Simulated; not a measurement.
**Molecular dynamics, with input and output: C6H10AlFO2 (part 1 of 4)**

The run: molecular dynamics of C6H10AlFO2, SMILES CC1=CC(C)=[O+][Al-]([CH3])([F])[O]1. Method and program: RKS revPBE/6-31G*.

The geometry comes from this level: PBE0-D4/def2-TZVP. Figures and captions count atoms from 1; the log counts them from 0 in places.

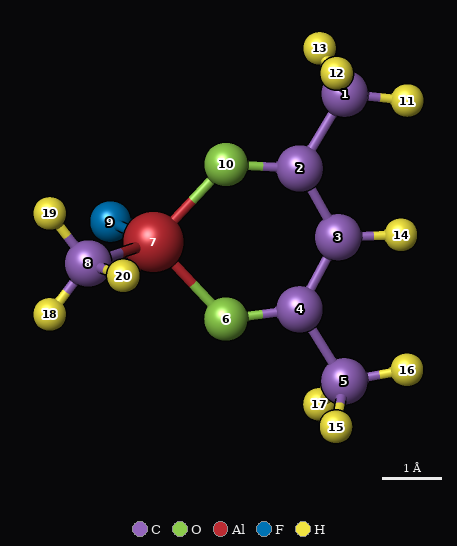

*The structure as given in the input (ball-and-stick view, seen at a tilt; atoms are numbered from 1 in the order of the input). Sticks mark near contacts.*

Bond lengths as drawn: Al–C 1.94 Å, Al–F 1.66 Å, Al–O 1.82 Å, C–C 1.40 to 1.49 Å, C–H 1.08 to 1.09 Å and C–O 1.27 Å.

The input:
```yaml
crystal:
  periodic: [false, false, false]
  atoms:
    - {symbol: C, position_ang: [1.153833, -2.121851, -1.640503]}
    - {symbol: C, position_ang: [0.601574, -0.967648, -0.876127]}
    - {symbol: C, position_ang: [-0.694792, -0.511947, -1.117084]}
    - {symbol: C, position_ang: [-1.276324, 0.539864, -0.408694]}
    - {symbol: C, position_ang: [-2.680063, 0.956615, -0.686688]}
    - {symbol: O, position_ang: [-0.677556, 1.196178, 0.505005]}
    - {symbol: Al, position_ang: [1.078744, 1.050599, 0.968706]}
    - {symbol: C, position_ang: [1.347207, 0.795018, 2.871773]}
    - {symbol: F, position_ang: [1.878829, 2.287605, 0.193656]}
    - {symbol: O, position_ang: [1.382654, -0.457635, -0.007843]}
    - {symbol: H, position_ang: [0.443907, -2.521849, -2.361702]}
    - {symbol: H, position_ang: [1.446413, -2.906317, -0.938264]}
    - {symbol: H, position_ang: [2.062212, -1.801892, -2.156793]}
    - {symbol: H, position_ang: [-1.283219, -1.010514, -1.873135]}
    - {symbol: H, position_ang: [-3.262615, 0.881915, 0.234764]}
    - {symbol: H, position_ang: [-3.146494, 0.356151, -1.465153]}
    - {symbol: H, position_ang: [-2.684507, 2.008846, -0.981611]}
    - {symbol: H, position_ang: [1.052038, 1.681738, 3.440790]}
    - {symbol: H, position_ang: [2.398589, 0.602885, 3.105972]}
    - {symbol: H, position_ang: [0.767872, -0.048361, 3.259433]}
basis:
  gaussian: {orbitals: "6-31G*"}
hamiltonian: {xc: {name: revPBE}}
md: {timestep: 0.5 fs, n_steps: 50, ensemble: nvt_langevin, temperature: 700, initial_velocities: maxwell_boltzmann, friction: 0.01, seed: 289}
```

Run as:
```bash
dft run in.yaml --threads 4 --pin off --events-out ev --progress --plain --max-ram 46080MiB --backend cpu
```

Output:
```
Functional definition: revPBE
  name "revPBE"
  cite "Zhang & Yang, Phys. Rev. Lett. 80, 890 (1998) doi:10.1103/PhysRevLett.80.890"
  cite "Perdew, Burke & Ernzerhof, Phys. Rev. Lett. 77, 3865 (1996) doi:10.1103/PhysRevLett.77.3865"
  parameter kappa = 1.245
  parameter beta = 0.06672455060314922
  exchange = pbe_x(kappa = kappa, mu = beta*pi^2/3)
  correlation = pbe_c(beta = beta)
2032 factors; their error is unknown
mean field evaluation 1: about -19772.4410 eV, gradient 9.8e1 eV
mean field evaluation 2: about -19744.6900 eV, gradient 1.5e2 eV
mean field evaluation 4: about -19791.9031 eV, gradient 9.3e0 eV
mean field evaluation 8: about -19792.0895 eV, gradient 4.1e-1 eV
mean field evaluation 16: about -19791.9545 eV, gradient 3.6e-3 eV
mean field -19791.95447683 eV, -727.3409115549 hartree, gradient 2.3e-5 eV, S^2 0.000000; 0 other end points of the search recorded, 0 dependent functions left out
the calculation of the forces begins
reference -19791.95453815 eV, -727.3409138085 hartree; 42, 42 occupied and 132, 132 virtual orbitals, 2032 factors
md step     0: t =     0.00 fs  T =   665.0 K  F+E_penalty+E_count = -19791.95447683 eV  E_kin = 1.719158 eV  (32 SCF iters)
these checks for a lower state are left out or cut short: starts, cluster_reference, orbital_swaps, neighbouring_geometries, increment
2032 factors; their error is unknown
mean field -19791.90415770 eV, -727.3390623611 hartree, gradient 1.8e-5 eV, S^2 0.000000; 0 other end points of the search recorded, 0 dependent functions left out
the calculation of the forces begins
reference -19791.90421896 eV, -727.3390646122 hartree; 42, 42 occupied and 132, 132 virtual orbitals, 2032 factors
md step     1: t =     0.50 fs  T =   656.0 K  F+E_penalty+E_count = -19791.90415770 eV  E_kin = 1.695823 eV  (33 SCF iters)
[... from here on the SCF iterations and repeated set-up lines of each step are left out, up to the last step ...]
md step     2: t =     1.00 fs  T =   632.0 K  F+E_penalty+E_count = -19791.79502277 eV  E_kin = 1.633899 eV  (34 SCF iters)
md step     3: t =     1.50 fs  T =   578.3 K  F+E_penalty+E_count = -19791.65063268 eV  E_kin = 1.494951 eV  (34 SCF iters)
md step     4: t =     2.00 fs  T =   514.3 K  F+E_penalty+E_count = -19791.51117003 eV  E_kin = 1.329691 eV  (34 SCF iters)
md step     5: t =     2.50 fs  T =   495.9 K  F+E_penalty+E_count = -19791.40730417 eV  E_kin = 1.282095 eV  (34 SCF iters)
md step     6: t =     3.00 fs  T =   478.6 K  F+E_penalty+E_count = -19791.34154833 eV  E_kin = 1.237217 eV  (34 SCF iters)
md step     7: t =     3.50 fs  T =   487.0 K  F+E_penalty+E_count = -19791.30251918 eV  E_kin = 1.258927 eV  (34 SCF iters)
md step     8: t =     4.00 fs  T =   489.4 K  F+E_penalty+E_count = -19791.26942826 eV  E_kin = 1.265241 eV  (34 SCF iters)
md step     9: t =     4.50 fs  T =   490.9 K  F+E_penalty+E_count = -19791.22585343 eV  E_kin = 1.269076 eV  (34 SCF iters)
md step    10: t =     5.00 fs  T =   460.3 K  F+E_penalty+E_count = -19791.16727267 eV  E_kin = 1.189857 eV  (34 SCF iters)
md step    11: t =     5.50 fs  T =   442.1 K  F+E_penalty+E_count = -19791.09964186 eV  E_kin = 1.142824 eV  (34 SCF iters)
md step    12: t =     6.00 fs  T =   415.2 K  F+E_penalty+E_count = -19791.03051666 eV  E_kin = 1.073282 eV  (34 SCF iters)
md step    13: t =     6.50 fs  T =   406.4 K  F+E_penalty+E_count = -19790.96788186 eV  E_kin = 1.050737 eV  (34 SCF iters)
md step    14: t =     7.00 fs  T =   378.7 K  F+E_penalty+E_count = -19790.91233020 eV  E_kin = 0.979107 eV  (34 SCF iters)
md step    15: t =     7.50 fs  T =   382.9 K  F+E_penalty+E_count = -19790.86810254 eV  E_kin = 0.989796 eV  (34 SCF iters)
md step    16: t =     8.00 fs  T =   388.1 K  F+E_penalty+E_count = -19790.83488583 eV  E_kin = 1.003393 eV  (34 SCF iters)
md step    17: t =     8.50 fs  T =   397.1 K  F+E_penalty+E_count = -19790.82565925 eV  E_kin = 1.026647 eV  (34 SCF iters)
md step    18: t =     9.00 fs  T =   407.5 K  F+E_penalty+E_count = -19790.84794303 eV  E_kin = 1.053516 eV  (34 SCF iters)
md step    19: t =     9.50 fs  T =   430.1 K  F+E_penalty+E_count = -19790.89930918 eV  E_kin = 1.111880 eV  (35 SCF iters)
md step    20: t =    10.00 fs  T =   471.4 K  F+E_penalty+E_count = -19790.97989835 eV  E_kin = 1.218653 eV  (34 SCF iters)
md step    21: t =    10.50 fs  T =   533.0 K  F+E_penalty+E_count = -19791.07908578 eV  E_kin = 1.378002 eV  (34 SCF iters)
md step    22: t =    11.00 fs  T =   565.2 K  F+E_penalty+E_count = -19791.17009804 eV  E_kin = 1.461229 eV  (34 SCF iters)
md step    23: t =    11.50 fs  T =   578.8 K  F+E_penalty+E_count = -19791.22228856 eV  E_kin = 1.496420 eV  (34 SCF iters)
md step    24: t =    12.00 fs  T =   562.1 K  F+E_penalty+E_count = -19791.22959568 eV  E_kin = 1.453236 eV  (34 SCF iters)
md step    25: t =    12.50 fs  T =   550.1 K  F+E_penalty+E_count = -19791.20148029 eV  E_kin = 1.422177 eV  (34 SCF iters)
md step    26: t =    13.00 fs  T =   527.1 K  F+E_penalty+E_count = -19791.15181255 eV  E_kin = 1.362609 eV  (34 SCF iters)
md step    27: t =    13.50 fs  T =   506.8 K  F+E_penalty+E_count = -19791.09608999 eV  E_kin = 1.310224 eV  (34 SCF iters)
md step    28: t =    14.00 fs  T =   508.8 K  F+E_penalty+E_count = -19791.04057742 eV  E_kin = 1.315365 eV  (34 SCF iters)
md step    29: t =    14.50 fs  T =   477.4 K  F+E_penalty+E_count = -19790.98852663 eV  E_kin = 1.234301 eV  (34 SCF iters)
md step    30: t =    15.00 fs  T =   465.0 K  F+E_penalty+E_count = -19790.94228398 eV  E_kin = 1.202007 eV  (35 SCF iters)
md step    31: t =    15.50 fs  T =   455.3 K  F+E_penalty+E_count = -19790.89607410 eV  E_kin = 1.177050 eV  (35 SCF iters)
md step    32: t =    16.00 fs  T =   455.3 K  F+E_penalty+E_count = -19790.84991890 eV  E_kin = 1.177063 eV  (34 SCF iters)
md step    33: t =    16.50 fs  T =   459.0 K  F+E_penalty+E_count = -19790.81017194 eV  E_kin = 1.186646 eV  (34 SCF iters)
md step    34: t =    17.00 fs  T =   453.5 K  F+E_penalty+E_count = -19790.78554774 eV  E_kin = 1.172483 eV  (35 SCF iters)
md step    35: t =    17.50 fs  T =   473.9 K  F+E_penalty+E_count = -19790.78123308 eV  E_kin = 1.225125 eV  (34 SCF iters)
md step    36: t =    18.00 fs  T =   470.6 K  F+E_penalty+E_count = -19790.79236942 eV  E_kin = 1.216679 eV  (34 SCF iters)
md step    37: t =    18.50 fs  T =   475.1 K  F+E_penalty+E_count = -19790.82315169 eV  E_kin = 1.228298 eV  (35 SCF iters)
md step    38: t =    19.00 fs  T =   485.2 K  F+E_penalty+E_count = -19790.87179658 eV  E_kin = 1.254282 eV  (57 SCF iters)
md step    39: t =    19.50 fs  T =   503.6 K  F+E_penalty+E_count = -19790.92253671 eV  E_kin = 1.301809 eV  (34 SCF iters)
md step    40: t =    20.00 fs  T =   544.3 K  F+E_penalty+E_count = -19790.96407996 eV  E_kin = 1.407240 eV  (34 SCF iters)
md step    41: t =    20.50 fs  T =   549.3 K  F+E_penalty+E_count = -19790.99386920 eV  E_kin = 1.419956 eV  (34 SCF iters)
md step    42: t =    21.00 fs  T =   548.8 K  F+E_penalty+E_count = -19791.01973155 eV  E_kin = 1.418741 eV  (34 SCF iters)
md step    43: t =    21.50 fs  T =   570.8 K  F+E_penalty+E_count = -19791.06151846 eV  E_kin = 1.475643 eV  (34 SCF iters)
md step    44: t =    22.00 fs  T =   591.0 K  F+E_penalty+E_count = -19791.13078148 eV  E_kin = 1.527757 eV  (34 SCF iters)
md step    45: t =    22.50 fs  T =   599.5 K  F+E_penalty+E_count = -19791.21271166 eV  E_kin = 1.549791 eV  (34 SCF iters)
md step    46: t =    23.00 fs  T =   644.4 K  F+E_penalty+E_count = -19791.28316875 eV  E_kin = 1.665971 eV  (35 SCF iters)
md step    47: t =    23.50 fs  T =   674.7 K  F+E_penalty+E_count = -19791.32373008 eV  E_kin = 1.744319 eV  (34 SCF iters)
md step    48: t =    24.00 fs  T =   691.7 K  F+E_penalty+E_count = -19791.33015285 eV  E_kin = 1.788230 eV  (34 SCF iters)
md step    49: t =    24.50 fs  T =   669.1 K  F+E_penalty+E_count = -19791.30362767 eV  E_kin = 1.729787 eV  (34 SCF iters)
these checks for a lower state are left out or cut short: starts, cluster_reference, orbital_swaps, neighbouring_geometries, increment
2032 factors; their error is unknown
mean field -19791.25170160 eV, -727.3150850414 hartree, gradient 2.1e-5 eV, S^2 0.000000; 0 other end points of the search recorded, 0 dependent functions left out
the calculation of the forces begins
reference -19791.25176322 eV, -727.3150873062 hartree; 42, 42 occupied and 132, 132 virtual orbitals, 2032 factors
2032 factors; their error is unknown
mean field evaluation 448: about -19791.2517 eV, gradient 2.3e-4 eV
mean field -19791.25170160 eV, -727.3150850414 hartree, gradient 3.7e-5 eV, S^2 0.000000; 1 other end points of the search recorded, 0 dependent functions left out
the calculation of the forces begins
reference -19791.25176322 eV, -727.3150873062 hartree; 42, 42 occupied and 132, 132 virtual orbitals, 2032 factors
md step    50: t =    25.00 fs  T =   685.1 K  F+E_penalty+E_count = -19791.25170160 eV  E_kin = 1.771156 eV  (35 SCF iters)
```

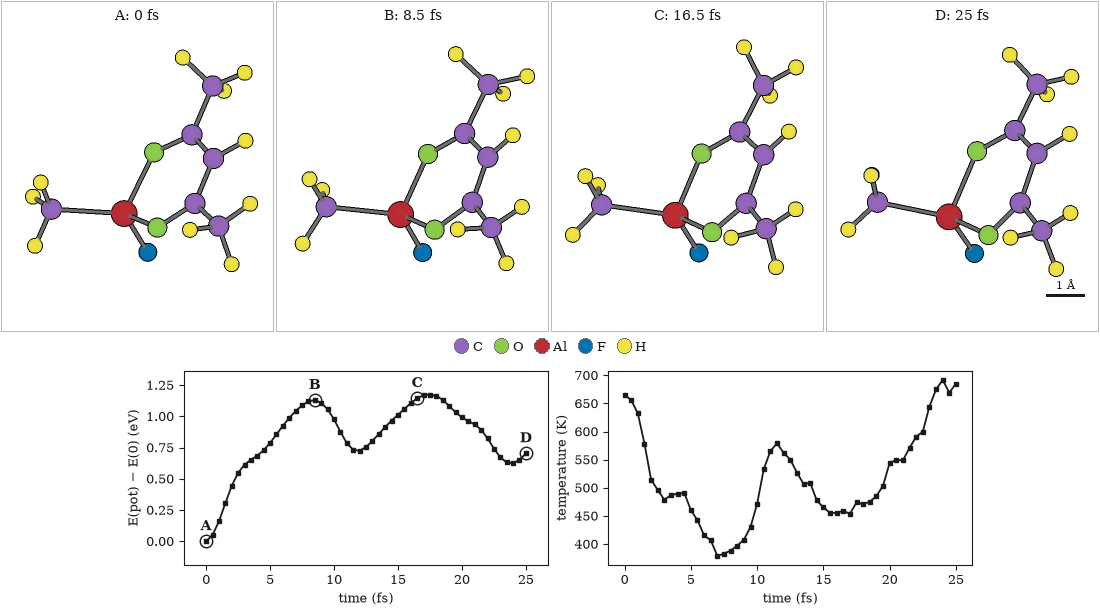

*Frames of the molecular dynamics (ball-and-stick, seen at a tilt) above the curves, on which the letters mark them.*

The trajectory kept here has 51 frames over 25 fs. The temperature starts at 665 K, ranges from 379 to 692 K and averages 540 K over the second half. The potential energy ends 0.703 eV above its first value. After an unweighted best fit of the last frame on the first, the root-mean-square displacement is 0.25 Å, and H19 has moved furthest (0.53 Å).

```
Total energy: -19791.25176322 eV, -727.3150873062 hartree
Atom 0 at     1.401767    -2.035507    -1.763141 Å, force    -1.159660     1.482720     0.308257 eV/Å
Atom 1 at     0.670432    -1.043411    -0.879556 Å, force    -0.225417     1.343713     0.224564 eV/Å
Atom 2 at    -0.716577    -0.663149    -1.103155 Å, force    -0.036522     0.715293     0.726687 eV/Å
Atom 3 at    -1.315370     0.468422    -0.393966 Å, force    -0.261308     0.458232    -0.935155 eV/Å
Atom 4 at    -2.755779     0.969117    -0.573428 Å, force    -0.538124    -0.109099     0.000867 eV/Å
Atom 5 at    -0.721036     1.350359     0.403844 Å, force    -0.519865    -1.558101    -0.436229 eV/Å
Atom 6 at     0.942205     1.093605     1.036982 Å, force     1.951964     0.939291    -1.002051 eV/Å
Atom 7 at     1.377862     0.532396     2.838085 Å, force     1.221418    -2.543826    -1.166804 eV/Å
Atom 8 at     1.822955     2.371978     0.232561 Å, force    -0.497027    -0.797696     0.726553 eV/Å
Atom 9 at     1.417119    -0.458303     0.015818 Å, force    -0.609813    -0.202577    -0.124161 eV/Å
Atom 10 at     0.713093    -2.266558    -2.547007 Å, force    -0.451030    -1.012479    -0.898548 eV/Å
Atom 11 at     1.744226    -2.852584    -1.173674 Å, force     0.331151    -1.254726     0.483685 eV/Å
Atom 12 at     2.250901    -1.536862    -2.206412 Å, force     0.707207     0.378816    -0.176534 eV/Å
Atom 13 at    -1.316946    -1.200910    -1.891452 Å, force     0.454348     0.545191     0.914774 eV/Å
Atom 14 at    -3.263944     0.922924     0.407284 Å, force     0.252484     0.101548     0.223850 eV/Å
Atom 15 at    -3.458933     0.439425    -1.223936 Å, force     0.343306    -0.459998    -0.538948 eV/Å
Atom 16 at    -2.784161     2.046364    -0.866301 Å, force     0.340638    -0.423415     0.101010 eV/Å
Atom 17 at     1.425707     1.170431     3.680539 Å, force     0.102203     1.033563     1.127980 eV/Å
Atom 18 at     2.429573     0.015880     2.681946 Å, force    -1.425780     1.007460     0.357168 eV/Å
Atom 19 at     0.743617    -0.354150     3.091715 Å, force     0.019829     0.356088     0.083035 eV/Å
Dipole moment:    -0.701458    -0.790479    -0.405742 e Å
```

Trajectory as extended XYZ (Å, eV, eV/Å), 39 of the 51 frames kept, from step=0 to step=50:
```
20
Properties=species:S:1:pos:R:3:forces:R:3 step=0 time_fs=0.0 energy=-19791.95448 temperature=665.0
C     1.1538   -2.1219   -1.6405    0.0948  -0.1915  -0.1213
C     0.6016   -0.9676   -0.8761   -0.4272  -0.4291  -0.6193
C    -0.6948   -0.5119   -1.1171   -0.2281  -0.1850  -0.3192
C    -1.2763    0.5399   -0.4087   -0.5109  -0.3622  -0.5984
C    -2.6801    0.9566   -0.6867   -0.2316   0.0712  -0.0405
O    -0.6776    1.1962    0.5050   -0.0266   0.9372   1.0168
Al    1.0787    1.0506    0.9687    0.2253   0.1110   0.5472
C     1.3472    0.7950    2.8718   -0.0109  -0.0100  -0.0113
F     1.8788    2.2876    0.1937    0.4137   0.6268  -0.3594
O     1.3827   -0.4576   -0.0078    1.1830  -0.0339   0.7158
H     0.4439   -2.5218   -2.3617   -0.2226  -0.1911  -0.2848
H     1.4464   -2.9063   -0.9383    0.1265  -0.3278   0.2038
H     2.0622   -1.8019   -2.1568    0.3375   0.0555  -0.2180
H    -1.2832   -1.0105   -1.8731   -0.2257  -0.1917  -0.2886
H    -3.2626    0.8819    0.2348   -0.2706  -0.0071   0.3032
H    -3.1465    0.3562   -1.4652   -0.2252  -0.1907  -0.2830
H    -2.6845    2.0088   -0.9816   -0.0689   0.3815  -0.1184
H     1.0520    1.6817    3.4408   -0.1057   0.3025   0.2102
H     2.3986    0.6029    3.1060    0.3643  -0.0742   0.0934
H     0.7679   -0.0484    3.2594   -0.1909  -0.2916   0.1717
20
Properties=species:S:1:pos:R:3:forces:R:3 step=1 time_fs=0.5 energy=-19791.90416 temperature=656.0
C     1.1557   -2.1251   -1.6429    0.0869   0.7264  -0.1194
C     0.6028   -0.9670   -0.8711   -0.4472  -0.6274  -0.8771
C    -0.6915   -0.5120   -1.1147   -0.4781  -0.4845  -0.6635
C    -1.2752    0.5372   -0.4129   -0.4878  -0.2084  -0.4673
C    -2.6767    0.9568   -0.6835   -0.3727   0.2858  -0.0137
O    -0.6781    1.1977    0.5005    0.0007   0.9271   0.9868
Al    1.0784    1.0527    0.9661    0.0748   0.0209   0.7399
C     1.3408    0.7910    2.8746    0.8708  -0.5092  -0.1469
F     1.8767    2.2869    0.1966    0.5012   0.7412  -0.4268
O     1.3795   -0.4543   -0.0069    1.3756  -0.0124   0.8456
H     0.4541   -2.4977   -2.3655   -0.5741  -0.4809  -0.5464
H     1.4584   -2.8864   -0.9519    0.2788  -0.9206   0.6166
H     2.0517   -1.7948   -2.1648    0.4982   0.1300  -0.2646
H    -1.2878   -1.0262   -1.8683   -0.0317  -0.0164  -0.0636
H    -3.2487    0.8752    0.2490   -0.2137   0.0868   0.1757
H    -3.1590    0.3594   -1.4530   -0.2091  -0.2349  -0.3270
H    -2.6781    2.0149   -0.9887   -0.0938   0.1175   0.0183
H     1.0607    1.6696    3.4445   -0.1464   0.5518   0.4145
H     2.4247    0.5845    3.0831   -0.4757   0.1205  -0.0140
H     0.7737   -0.0613    3.2671   -0.1568  -0.2133   0.1331
```

Run time: the run behind this (20 atoms in its input) took 1.9 min of wall time on 4 threads of AMD EPYC 7R13. The host was shared with other jobs. The program was a development build.
